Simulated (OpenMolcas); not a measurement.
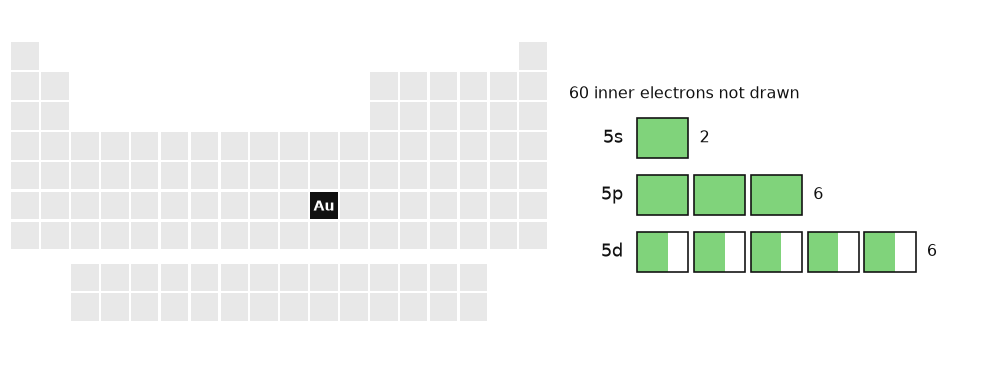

Fig. 1: Left, the place of gold in the periodic table; right, the outer shells of the leading configuration of the lowest level: a box for each of the 2l + 1 orbitals, shaded by the share of the shell that is filled, with the electron count at the right.

**Run report: Au⁵⁺, multiconfigurational calculation**

Au⁵⁺. Computed at this level: state-averaged SS-CASPT2, IPEA shift 0.25, real shift 0.2 hartree, closed shells 5s 5p correlated, active space 6 electrons in the shell 5d, basis ANO-RCC-VTZP, DKH2 scalar Hamiltonian, spin-orbit coupling by RASSI with atomic mean-field integrals (OpenMolcas).

## The input
```
&GATEWAY
Coord
1

Au 0.0 0.0 0.0
Basis=ANO-RCC-VTZP
Group=XYZ
NoMove
AngMom=0.0 0.0 0.0
AMFI
&SEWARD
&RASSCF
FileOrb=start.orb
Symmetry=1
Spin=5
nActEl=6 0 0
Inactive=15 19
Ras2=5 0
CIRoot=5 5 1
SDav=5
CIMx=300
Iter=120 100
PrWF=0.3
OrbListing=Nothing
MaxOrb=0
Atom
>>> COPY $Project.JobIph JOB001
&RASSCF
FileOrb=start.orb
Symmetry=1
Spin=3
nActEl=6 0 0
Inactive=15 19
Ras2=5 0
CIRoot=45 45 1
SDav=45
CIMx=300
Iter=120 100
PrWF=0.3
OrbListing=Nothing
MaxOrb=0
Atom
>>> COPY $Project.JobIph JOB002
&RASSCF
FileOrb=start.orb
Symmetry=1
Spin=1
nActEl=6 0 0
Inactive=15 19
Ras2=5 0
CIRoot=50 50 1
SDav=50
CIMx=300
Iter=120 100
PrWF=0.3
OrbListing=Nothing
MaxOrb=0
Atom
>>> COPY $Project.JobIph JOB003
&RASSI
NrOfJobIphs=3 5 45 50
1 2 3 4 5
1 2 3 4 5 6 7 8 9 10 11 12 13 14 15 16 17 18 19 20 21 22 23 24 25 26 27
28 29 30 31 32 33 34 35 36 37 38 39 40 41 42 43 44 45
1 2 3 4 5 6 7 8 9 10 11 12 13 14 15 16 17 18 19 20 21 22 23 24 25 26 27
28 29 30 31 32 33 34 35 36 37 38 39 40 41 42 43 44 45 46 47 48 49 50
IphNames
JOB001
JOB002
JOB003
EJob
SpinOrbit
DIPRint=1.0
SOCoupling=1000.0
Subsets=2
MEES
Property=10
'ANGMOM' 1 'ANGMOM' 2 'ANGMOM' 3 'MLTPL  1' 1 'MLTPL  1' 2 'MLTPL  1' 3
'AMFI' 1 'AMFI' 2 'AMFI' 3 'MLTPL  2' 6
SOProperty=3
'ANGMOM' 1 'ANGMOM' 2 'ANGMOM' 3
>>> COPY JOB001 $Project.JobIph
&CASPT2
Multistate=5 1 2 3 4 5
Frozen=14 16
IPEA=0.25
Shift=0.2
MaxIter=60
WThr=0.0 0.3 0.05
PrWF=0.5
NoMix
>>> COPY JOB002 $Project.JobIph
&CASPT2
Multistate=45 1 2 3 4 5 6 7 8 9 10 11 12 13 14 15 16 17 18 19 20 21 22
23 24 25 26 27 28 29 30 31 32 33 34 35 36 37 38 39 40 41 42 43 44 45
Frozen=14 16
IPEA=0.25
Shift=0.2
MaxIter=60
WThr=0.0 0.3 0.05
PrWF=0.5
NoMix
>>> COPY JOB003 $Project.JobIph
&CASPT2
Multistate=50 1 2 3 4 5 6 7 8 9 10 11 12 13 14 15 16 17 18 19 20 21 22
23 24 25 26 27 28 29 30 31 32 33 34 35 36 37 38 39 40 41 42 43 44 45 46
47 48 49 50
Frozen=14 16
IPEA=0.25
Shift=0.2
MaxIter=60
WThr=0.0 0.3 0.05
PrWF=0.5
NoMix
```

The file start.orb holds starting orbitals from an earlier step. A driver script formed the levels outside the program, from RASSI's spin-orbit matrix and the CASPT2 energies (for multi-state variants, the effective Hamiltonian), averaged over the components of each term or state. The log and the time are those of the CASPT2 step.

Command:
```bash
OMP_NUM_THREADS=1 MOLCAS_MEM=1689 MOLCAS_PROJECT=a pymolcas a.inp > a.log  # once for each step of the input, in one work folder
```

## Log (extracts)
```
--- CASPT2 ---
Orbital specifications:
      -----------------------

      Symmetry species                           1   2
                                                ag  au
      Frozen orbitals                           14  16
      Inactive orbitals                          1   3
      Active orbitals                            5   0
      Secondary orbitals                        22  23
      Deleted orbitals                           0   0
      Number of basis functions                 42  42
Type of calculation                        MS-CASPT2
      Fock operator                              state-specific
      IPEA shift                                 0.25
      Real shift                                 0.20
      Imaginary shift                            0.00
      The input orbitals will be transformed to quasi-canonical
Reference energy:      -18987.6705333883
      E2 (Non-variational):      -0.3001711325
      Shift correction:          -0.0086759590
      E2 (Variational):          -0.3088470915
      Total energy:          -18987.9793804799
      Residual norm:              0.0000007345
      Reference weight:           0.95842
      Contributions to the CASPT2 correlation energy
      Active & Virtual Only:         -0.0888479309
      One Inactive Excited:          -0.1479262393
      Two Inactive Excited:          -0.0633969623
Reference energy:      -18987.6705333883
      E2 (Non-variational):      -0.3002180992
      Shift correction:          -0.0086873740
      E2 (Variational):          -0.3089054732
      Total energy:          -18987.9794388615
      Residual norm:              0.0000007275
      Reference weight:           0.95837
      Contributions to the CASPT2 correlation energy
      Active & Virtual Only:         -0.0888957923
      One Inactive Excited:          -0.1479253330
      Two Inactive Excited:          -0.0633969738
::    CASPT2 Root  1     Total energy: -18987.97938048
::    CASPT2 Root  2     Total energy: -18987.97943886
::    CASPT2 Root  3     Total energy: -18987.97936583
::    CASPT2 Root  4     Total energy: -18987.97949501
::    CASPT2 Root  5     Total energy: -18987.97943807
::    MS-CASPT2 Root  1     Total energy: -18987.97949667
::    MS-CASPT2 Root  2     Total energy: -18987.97945680
::    MS-CASPT2 Root  3     Total energy: -18987.97943519
::    MS-CASPT2 Root  4     Total energy: -18987.97938817
::    MS-CASPT2 Root  5     Total energy: -18987.97934141
--- CASPT2 ---
Orbital specifications:
      -----------------------

      Symmetry species                           1   2
                                                ag  au
      Frozen orbitals                           14  16
      Inactive orbitals                          1   3
      Active orbitals                            5   0
      Secondary orbitals                        22  23
      Deleted orbitals                           0   0
      Number of basis functions                 42  42
Type of calculation                        MS-CASPT2
      Fock operator                              state-specific
      IPEA shift                                 0.25
      Real shift                                 0.20
      Imaginary shift                            0.00
      The input orbitals will be transformed to quasi-canonical
Reference energy:      -18987.5761890215
      E2 (Non-variational):      -0.3068409165
      Shift correction:          -0.0089208015
      E2 (Variational):          -0.3157617180
      Total energy:          -18987.8919507395
      Residual norm:              0.0000002575
      Reference weight:           0.95730
      Contributions to the CASPT2 correlation energy
      Active & Virtual Only:         -0.0903036002
      One Inactive Excited:          -0.1565055962
      Two Inactive Excited:          -0.0600317201
Reference energy:      -18987.5761890215
      E2 (Non-variational):      -0.3068797625
      Shift correction:          -0.0089248615
      E2 (Variational):          -0.3158046240
      Total energy:          -18987.8919936455
      Residual norm:              0.0000002630
      Reference weight:           0.95728
      Contributions to the CASPT2 correlation energy
      Active & Virtual Only:         -0.0903253383
      One Inactive Excited:          -0.1564950313
      Two Inactive Excited:          -0.0600593929
::    CASPT2 Root  1     Total energy: -18987.89195074
::    CASPT2 Root  2     Total energy: -18987.89199365
::    CASPT2 Root  3     Total energy: -18987.89194410
::    CASPT2 Root  4     Total energy: -18987.89208855
::    CASPT2 Root  5     Total energy: -18987.89190938
::    CASPT2 Root  6     Total energy: -18987.89186435
::    CASPT2 Root  7     Total energy: -18987.89200466
::    CASPT2 Root  8     Total energy: -18987.89195492
::    CASPT2 Root  9     Total energy: -18987.89192850
::    CASPT2 Root 10     Total energy: -18987.89200865
::    CASPT2 Root 11     Total energy: -18987.89189548
::    CASPT2 Root 12     Total energy: -18987.88583770
::    CASPT2 Root 13     Total energy: -18987.88583828
::    CASPT2 Root 14     Total energy: -18987.88583750
::    CASPT2 Root 15     Total energy: -18987.88307311
::    CASPT2 Root 16     Total energy: -18987.88292983
::    CASPT2 Root 17     Total energy: -18987.88278100
::    CASPT2 Root 18     Total energy: -18987.88306948
::    CASPT2 Root 19     Total energy: -18987.88276601
::    CASPT2 Root 20     Total energy: -18987.88309024
::    CASPT2 Root 21     Total energy: -18987.88271042
::    CASPT2 Root 22     Total energy: -18987.87580129
::    CASPT2 Root 23     Total energy: -18987.87567532
::    CASPT2 Root 24     Total energy: -18987.87582467
::    CASPT2 Root 25     Total energy: -18987.87570450
::    CASPT2 Root 26     Total energy: -18987.87561664
::    CASPT2 Root 27     Total energy: -18987.87560027
::    CASPT2 Root 28     Total energy: -18987.87579052
::    CASPT2 Root 29     Total energy: -18987.87573716
::    CASPT2 Root 30     Total energy: -18987.87579168
--- CASPT2 ---
Orbital specifications:
      -----------------------

      Symmetry species                           1   2
                                                ag  au
      Frozen orbitals                           14  16
      Inactive orbitals                          1   3
      Active orbitals                            5   0
      Secondary orbitals                        22  23
      Deleted orbitals                           0   0
      Number of basis functions                 42  42
Type of calculation                        MS-CASPT2
      Fock operator                              state-specific
      IPEA shift                                 0.25
      Real shift                                 0.20
      Imaginary shift                            0.00
      The input orbitals will be transformed to quasi-canonical
Reference energy:      -18987.5290908744
      E2 (Non-variational):      -0.3100151818
      Shift correction:          -0.0090684206
      E2 (Variational):          -0.3190836024
      Total energy:          -18987.8481744768
      Residual norm:              0.0000002103
      Reference weight:           0.95662
      Contributions to the CASPT2 correlation energy
      Active & Virtual Only:         -0.0911778787
      One Inactive Excited:          -0.1604674913
      Two Inactive Excited:          -0.0583698118
Reference energy:      -18987.5290908744
      E2 (Non-variational):      -0.3104320274
      Shift correction:          -0.0091045448
      E2 (Variational):          -0.3195365721
      Total energy:          -18987.8486274465
      Residual norm:              0.0000003197
      Reference weight:           0.95646
      Contributions to the CASPT2 correlation energy
      Active & Virtual Only:         -0.0912343067
      One Inactive Excited:          -0.1607834788
      Two Inactive Excited:          -0.0584142418
::    CASPT2 Root  1     Total energy: -18987.84817448
::    CASPT2 Root  2     Total energy: -18987.84862745
::    CASPT2 Root  3     Total energy: -18987.84825871
::    CASPT2 Root  4     Total energy: -18987.84837476
::    CASPT2 Root  5     Total energy: -18987.84875954
::    CASPT2 Root  6     Total energy: -18987.84815633
::    CASPT2 Root  7     Total energy: -18987.84817019
::    CASPT2 Root  8     Total energy: -18987.84828896
::    CASPT2 Root  9     Total energy: -18987.84822676
::    CASPT2 Root 10     Total energy: -18987.84843118
::    CASPT2 Root 11     Total energy: -18987.84829634
::    CASPT2 Root 12     Total energy: -18987.84828752
::    CASPT2 Root 13     Total energy: -18987.84901165
::    CASPT2 Root 14     Total energy: -18987.84384827
::    CASPT2 Root 15     Total energy: -18987.84406503
::    CASPT2 Root 16     Total energy: -18987.84395163
::    CASPT2 Root 17     Total energy: -18987.84383109
::    CASPT2 Root 18     Total energy: -18987.84414733
::    CASPT2 Root 19     Total energy: -18987.84392278
::    CASPT2 Root 20     Total energy: -18987.84355790
::    CASPT2 Root 21     Total energy: -18987.84461962
::    CASPT2 Root 22     Total energy: -18987.84441040
::    CASPT2 Root 23     Total energy: -18987.82812239
::    CASPT2 Root 24     Total energy: -18987.81769645
::    CASPT2 Root 25     Total energy: -18987.81770951
::    CASPT2 Root 26     Total energy: -18987.81765132
::    CASPT2 Root 27     Total energy: -18987.81765650
::    CASPT2 Root 28     Total energy: -18987.81750902
::    CASPT2 Root 29     Total energy: -18987.79869125
::    CASPT2 Root 30     Total energy: -18987.79862862
```

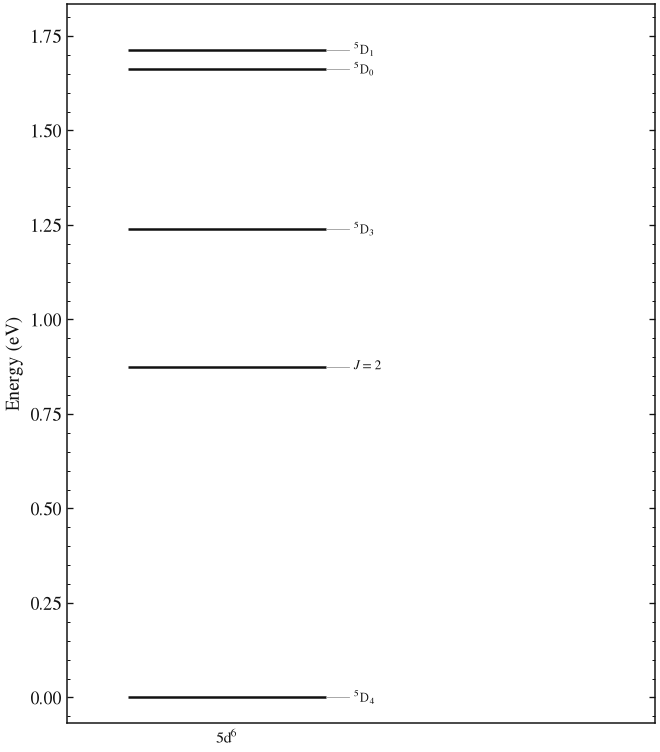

Fig. 2: Level diagram of Au⁵⁺. The lowest level is 5d⁶ ⁵D₄. The first excited level, 5d⁶ J = 2 (even, mixed, level 2), lies at 0.874 eV. All levels drawn have even parity, so no electric dipole line joins them. The leading LS term holds 71 % of a level on average, 75 % of the ground level. The ground level has g = 1.425. Spin-orbit coupling puts the ground level 1.68 eV below the lowest spin-free term.

```csv
Configuration,Level,E (eV),Landé g
5d⁶,⁵D₄,0,1.425
5d⁶,"J = 2 (even, mixed)",0.8745,1.425
5d⁶,⁵D₃,1.239,1.461
5d⁶,⁵D₀,1.662,–
5d⁶,⁵D₁,1.714,1.452
```

## Results in brief

```tsv
quantity	value
outcome	converged; degenerate states are split by up to 274 cm⁻¹
lowest level	5d⁶ ⁵D₄
first excited level	5d⁶ J = 2 (even, mixed, level 2), 7,053 cm⁻¹
energy of the lowest spin-free term	−18987.97942 hartree
energy of the lowest spin-orbit level	−18988.04128 hartree
CASPT2 correlation energy	−0.3089 hartree
largest spread among components of a term	273.7 cm⁻¹
lowest reference weight	0.947
hardware	1 thread of Arm Neoverse V1, 24 GiB of memory available, shared host
wall time	26 s
```

## Notes

The components of ³F, which symmetry makes degenerate, are split by 274 cm⁻¹ in CASPT2, and those of 7 more by over 50 cm⁻¹. This is an artefact; the levels of such states rest on averages and are uncertain by about as much. The run is of multi-state type; this report uses its single-state energies. To bear in mind: only configurations of the active space are included.
